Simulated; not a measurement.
# BrClGeH2O: one molecule under many settings

Aim: run BrClGeH2O under a spread of inputs, and see what each costs and gives.

Method: the settings change from run to run; program: unnamed code, Gaussian basis.

## 1. The geometry

The geometry comes from an earlier relaxation with PBE0-D4 in a triple-zeta def2 set; it is a stationary point.

SMILES `[OH][GeH]([Cl])[Br]`, 6 atoms, charge 0, spin multiplicity 1.

Atoms are counted from 1 here; the program's logs count them from 0.

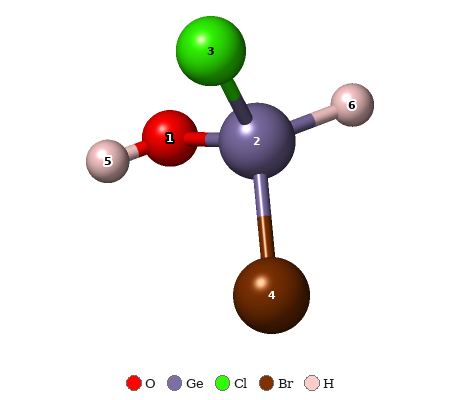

The geometry (oxygen red, germanium purple, chlorine green, bromine brown, hydrogen pink); atoms are numbered from 1 in the order of the file.

As a file:

```xyz
6
charge 0, multiplicity 1
O    -1.3165    0.5909   -0.0980
Ge    0.3341    0.0240   -0.2647
Cl    1.5075    0.7510    1.3696
Br    0.3873   -2.2657   -0.1724
H    -1.7438    0.2934    0.7102
H     0.8734    0.5425   -1.5909
```

## 2. BHLYP/aug-cc-pVDZ

Options: D4 dispersion, relativity set to scalar.

in.yaml

```yaml
crystal:
  periodic: [false, false, false]
  atoms:
    - {symbol: O, position_ang: [-1.316540, 0.590863, -0.097993]}
    - {symbol: Ge, position_ang: [0.334137, 0.023965, -0.264695]}
    - {symbol: Cl, position_ang: [1.507544, 0.751020, 1.369551]}
    - {symbol: Br, position_ang: [0.387344, -2.265742, -0.172412]}
    - {symbol: H, position_ang: [-1.743820, 0.293356, 0.710214]}
    - {symbol: H, position_ang: [0.873434, 0.542539, -1.590865]}
basis:
  gaussian: {orbitals: aug-cc-pVDZ}
hamiltonian: {xc: {name: BHLYP}, dispersion: d4, pseudopotentials: {relativity: scalar}}
output: {forces: true}
```

Launch:

```
$ dft run in.yaml --threads 4 --pin off --events-out ev --progress --plain --max-ram 10444MiB
```

Output:

```text
Functional definition: BHLYP
  name "BHLYP"
  cite "Becke, J. Chem. Phys. 98, 1372 (1993) doi:10.1063/1.464304"
  cite "Becke, Phys. Rev. A 38, 3098 (1988) doi:10.1103/PhysRevA.38.3098"
  cite "Lee, Yang & Parr, Phys. Rev. B 37, 785 (1988) doi:10.1103/PhysRevB.37.785"
  parameter a = 0.5
  exchange = (1 - a)*b88_x + a*exact_x
  correlation = lyp_c
1454 factors; integrals over basis functions are off by at most 7.2e-4 eV
mean field evaluation 1: about -142334.7123 eV, gradient 4.8e1 eV
mean field evaluation 2: about -142330.6295 eV, gradient 6.7e1 eV
mean field evaluation 4: about -142338.7734 eV, gradient 1.8e0 eV
mean field evaluation 8: about -142338.8442 eV, gradient 1.5e-1 eV
mean field evaluation 16: about -142338.8443 eV, gradient 2.9e-5 eV
mean field -142338.84425959 eV, -5230.8560458061 hartree, gradient 2.9e-5 eV, S^2 0.000000; 0 other end points of the search recorded, 0 dependent functions left out
the calculation of the forces begins
reference -142338.84445049 eV, -5230.8560528216 hartree; 47, 47 occupied and 93, 93 virtual orbitals, 1454 factors
Total energy: -142339.09755963 eV, -5230.8653544108 hartree
Relativity: scalar
Atom 0 at    -1.316540     0.590863    -0.097993 Å, force    -0.200050    -0.138727     0.369643 eV/Å
Atom 1 at     0.334137     0.023965    -0.264695 Å, force     0.103134     0.003097    -0.424424 eV/Å
Atom 2 at     1.507544     0.751020     1.369551 Å, force     0.082517     0.054116     0.132683 eV/Å
Atom 3 at     0.387344    -2.265742    -0.172412 Å, force    -0.009760     0.039596     0.003929 eV/Å
Atom 4 at    -1.743820     0.293356     0.710214 Å, force     0.108016     0.138566    -0.311590 eV/Å
Atom 5 at     0.873434     0.542539    -1.590865 Å, force    -0.083857    -0.096648     0.229760 eV/Å
Dipole moment:    -0.080680     0.026103    -0.068913 e Å
```

Wall time 4.4 s (4 threads of Arm Neoverse V1, shared host); peak memory 0.47 GiB.

Largest force 0.443 eV/Å, dipole 0.52 D.

## 3. MP2/cc-pVTZ

This run has unrestricted orbitals, a point charge of 1.00 e beside it, high accuracy.

in.yaml: that of step 2 with these lines changed.

```diff
@@ -10,4 +10,6 @@
 basis:
-  gaussian: {orbitals: aug-cc-pVDZ}
-hamiltonian: {xc: {name: BHLYP}, dispersion: d4, pseudopotentials: {relativity: scalar}}
-output: {forces: true}
+  gaussian: {orbitals: cc-pVTZ, point_charges: [{charge: 1.00, position_ang: [6.398, -0.830, -0.637]}]}
+magnetization: {spin_polarized: true, initial_magnetization: 0}
+hamiltonian: {xc: {name: HF}}
+correlation: {method: mp2}
+accuracy: high
```

The command is unchanged.

Output:

```text
Functional definition: HF
  name "HF"
  cite "Fock, Z. Phys. 61, 126 (1930) doi:10.1007/BF01340294"
  parent pbe
  exchange = exact_x
  correlation = 0
2840 factors; integrals over basis functions are off by at most 4.2e-9 eV
mean field evaluation 1: about -141049.4732 eV, gradient 2.6e1 eV
mean field evaluation 2: about -141049.4886 eV, gradient 2.6e1 eV
mean field evaluation 4: about -141052.2261 eV, gradient 1.8e0 eV
mean field evaluation 8: about -141052.2533 eV, gradient 3.5e-4 eV
mean field -141052.25333671 eV, -5183.5747014730 hartree, gradient 2.0e-8 eV, S^2 0.000000; 0 other end points of the search recorded, 0 dependent functions left out
24 core orbitals not correlated: weight in the atoms' cores, before any rotation towards them, 1.000 or more for the frozen orbitals, at most 0.000 for the correlated occupied ones
reference -141052.25333671 eV, -5183.5747014730 hartree; 23, 23 occupied and 131, 131 virtual orbitals, 2840 factors
second order -22.98307325 eV of doubles, -0.00000000 eV of singles
Total energy: -141075.23640996 eV, -5184.4193138364 hartree
```

Wall time 12 s (4 threads of Arm Neoverse V1, shared host); peak memory 1.1 GiB.

⟨S²⟩ 0.000.

## 4. r2SCAN50/ANO-RCC-VTZP

in.yaml: that of step 3 with these lines changed.

```diff
@@ -10,6 +10,4 @@
 basis:
-  gaussian: {orbitals: cc-pVTZ, point_charges: [{charge: 1.00, position_ang: [6.398, -0.830, -0.637]}]}
-magnetization: {spin_polarized: true, initial_magnetization: 0}
-hamiltonian: {xc: {name: HF}}
-correlation: {method: mp2}
-accuracy: high
+  gaussian: {orbitals: ANO-RCC-VTZP}
+hamiltonian: {xc: {name: r2SCAN50}}
+output: {forces: true}
```

Launched as before.

Output:

```text
Functional definition: r2SCAN50
  name "r2SCAN50"
  cite "Bursch, Neugebauer, Ehlert & Grimme, J. Chem. Phys. 156, 134105 (2022) doi:10.1063/5.0086040"
  cite "Furness, Kaplan, Ning, Perdew & Sun, J. Phys. Chem. Lett. 11, 8208 (2020) doi:10.1021/acs.jpclett.0c02405"
  cite "Furness, Kaplan, Ning, Perdew & Sun, J. Phys. Chem. Lett. 11, 9248 (2020) doi:10.1021/acs.jpclett.0c03077"
  parent r2scan
  parameter a = 0.5
  parameter k0 = 0.174
  parameter k1 = 0.065
  parameter a1 = 4.9479
  exchange = (1 - a)*r2scan_x(k0 = k0, k1 = k1, a1 = a1) + a*exact_x
  correlation = r2scan_c
1146 factors; integrals over basis functions are off by at most 8.0e-4 eV
mean field evaluation 1: about -142668.9664 eV, gradient 4.7e1 eV
mean field evaluation 2: about -142666.1852 eV, gradient 6.2e1 eV
mean field evaluation 4: about -142672.5683 eV, gradient 1.6e0 eV
mean field evaluation 8: about -142672.6865 eV, gradient 2.2e-1 eV
mean field evaluation 16: about -142672.6866 eV, gradient 5.1e-5 eV
mean field -142672.68662016 eV, -5243.1245262705 hartree, gradient 5.2e-5 eV, S^2 0.000000; 0 other end points of the search recorded, 0 dependent functions left out
the calculation of the forces begins
reference -142672.68663414 eV, -5243.1245267842 hartree; 47, 47 occupied and 131, 131 virtual orbitals, 1146 factors
Total energy: -142672.68663414 eV, -5243.1245267842 hartree
Relativity: scalar
Atom 0 at    -1.316540     0.590863    -0.097993 Å, force     0.439538    -0.493606     0.552232 eV/Å
Atom 1 at     0.334137     0.023965    -0.264695 Å, force    -0.332189     0.141497    -0.067476 eV/Å
Atom 2 at     1.507544     0.751020     1.369551 Å, force    -0.232594    -0.135575    -0.298238 eV/Å
Atom 3 at     0.387344    -2.265742    -0.172412 Å, force    -0.019602     0.431464    -0.009899 eV/Å
Atom 4 at    -1.743820     0.293356     0.710214 Å, force     0.296324     0.222658    -0.587794 eV/Å
Atom 5 at     0.873434     0.542539    -1.590865 Å, force    -0.151477    -0.166438     0.411175 eV/Å
Dipole moment:    -0.074516     0.013837    -0.061736 e Å
```

Run time: 18 s. Hardware: 4 threads of Arm Neoverse V1, shared host; peak memory 0.56 GiB.

Largest force 0.861 eV/Å, dipole 0.47 D.

## 5. revPBE/aug-pcseg-2

Options: charge +1, multiplicity 2, finite nuclei, D3(BJ) with three-body dispersion.

in.yaml: that of step 4 with these lines changed.

```diff
@@ -10,4 +10,6 @@
 basis:
-  gaussian: {orbitals: ANO-RCC-VTZP}
-hamiltonian: {xc: {name: r2SCAN50}}
+  gaussian: {orbitals: aug-pcseg-2, nuclear_model: gaussian}
+total_charge: 1
+magnetization: {spin_polarized: true, initial_magnetization: 1}
+hamiltonian: {xc: {name: revPBE}, dispersion: d3bjatm}
 output: {forces: true}
```

Same command.

Output:

```text
Functional definition: revPBE
  name "revPBE"
  cite "Zhang & Yang, Phys. Rev. Lett. 80, 890 (1998) doi:10.1103/PhysRevLett.80.890"
  cite "Perdew, Burke & Ernzerhof, Phys. Rev. Lett. 77, 3865 (1996) doi:10.1103/PhysRevLett.77.3865"
  parameter kappa = 1.245
  parameter beta = 0.06672455060314922
  exchange = pbe_x(kappa = kappa, mu = beta*pi^2/3)
  correlation = pbe_c(beta = beta)
1497 factors; their error is unknown
mean field evaluation 1: about -141133.3524 eV, gradient 6.7e1 eV
mean field evaluation 2: about -140942.3668 eV, gradient 1.5e2 eV
mean field evaluation 4: about -141139.4865 eV, gradient 3.9e1 eV
mean field evaluation 8: about -141148.9528 eV, gradient 1.3e1 eV
mean field evaluation 16: about -141149.8844 eV, gradient 1.7e-1 eV
mean field evaluation 32: about -141149.8189 eV, gradient 6.9e-4 eV
mean field evaluation 64: about -141149.5460 eV, gradient 3.2e0 eV
mean field -141149.81890061 eV, -5187.1601698138 hartree, gradient 7.0e-6 eV, S^2 0.752479; 8 other end points of the search recorded, 0 dependent functions left out
the calculation of the forces begins
reference -141149.81897435 eV, -5187.1601725239 hartree; 47, 46 occupied and 213, 214 virtual orbitals, 1497 factors
Total energy: -141150.18010296 eV, -5187.1734437554 hartree
Atom 0 at    -1.316540     0.590863    -0.097993 Å, force    -0.549427     0.237907    -0.312678 eV/Å
Atom 1 at     0.334137     0.023965    -0.264695 Å, force     0.862632     0.892019    -1.081162 eV/Å
Atom 2 at     1.507544     0.751020     1.369551 Å, force     0.239611    -0.036924     0.555667 eV/Å
Atom 3 at     0.387344    -2.265742    -0.172412 Å, force    -0.008005    -0.937785     0.236667 eV/Å
Atom 4 at    -1.743820     0.293356     0.710214 Å, force    -0.592719    -0.120692     0.705803 eV/Å
Atom 5 at     0.873434     0.542539    -1.590865 Å, force     0.047909    -0.034525    -0.104297 eV/Å
Dipole moment:    -0.114357     0.040563     0.082219 e Å
```

Run time: 40 s. Hardware: 4 threads of Arm Neoverse V1, shared host; peak memory 1.1 GiB.

Largest force 1.646 eV/Å, ⟨S²⟩ 0.752.

## 6. PBEsol/def2-SVPD

Set apart from the defaults: atoms shaken by 0.03 Å, D4 dispersion, high accuracy.

in.yaml

```yaml
crystal:
  periodic: [false, false, false]
  atoms:
    - {symbol: O, position_ang: [-1.279863, 0.587078, -0.054841]}
    - {symbol: Ge, position_ang: [0.371865, 0.042548, -0.277454]}
    - {symbol: Cl, position_ang: [1.526920, 0.771002, 1.369243]}
    - {symbol: Br, position_ang: [0.376220, -2.276726, -0.208727]}
    - {symbol: H, position_ang: [-1.734671, 0.287645, 0.684909]}
    - {symbol: H, position_ang: [0.909643, 0.556274, -1.576998]}
basis:
  gaussian: {orbitals: def2-SVPD}
hamiltonian: {xc: {name: PBEsol}, dispersion: d4}
accuracy: high
```

Launched as before.

Output:

```text
Functional definition: PBEsol
  name "PBEsol"
  cite "Perdew et al., Phys. Rev. Lett. 100, 136406 (2008) doi:10.1103/PhysRevLett.100.136406"
  cite "Perdew, Burke & Ernzerhof, Phys. Rev. Lett. 77, 3865 (1996) doi:10.1103/PhysRevLett.77.3865"
  parent pbesol
  exchange = pbesol_x
  correlation = pbesol_c
2718 factors; integrals over basis functions are off by at most 4.6e-9 eV
mean field evaluation 1: about -141004.5085 eV, gradient 6.4e1 eV
mean field evaluation 2: about -140928.0443 eV, gradient 1.8e2 eV
mean field evaluation 4: about -141010.7018 eV, gradient 1.7e1 eV
mean field evaluation 8: about -141011.3051 eV, gradient 3.0e-1 eV
mean field evaluation 16: about -141011.3054 eV, gradient 2.5e-5 eV
mean field -141011.30535752 eV, -5182.0698909930 hartree, gradient 1.2e-8 eV, S^2 0.000000; 0 other end points of the search recorded, 0 dependent functions left out
reference -141011.30536159 eV, -5182.0698911427 hartree; 47, 47 occupied and 98, 98 virtual orbitals, 2718 factors
Total energy: -141011.36259058 eV, -5182.0719942693 hartree
```

Wall time 5.5 s (4 threads of Arm Neoverse V1, shared host); peak memory 0.5 GiB.

(Continued in part 2 of 2.)
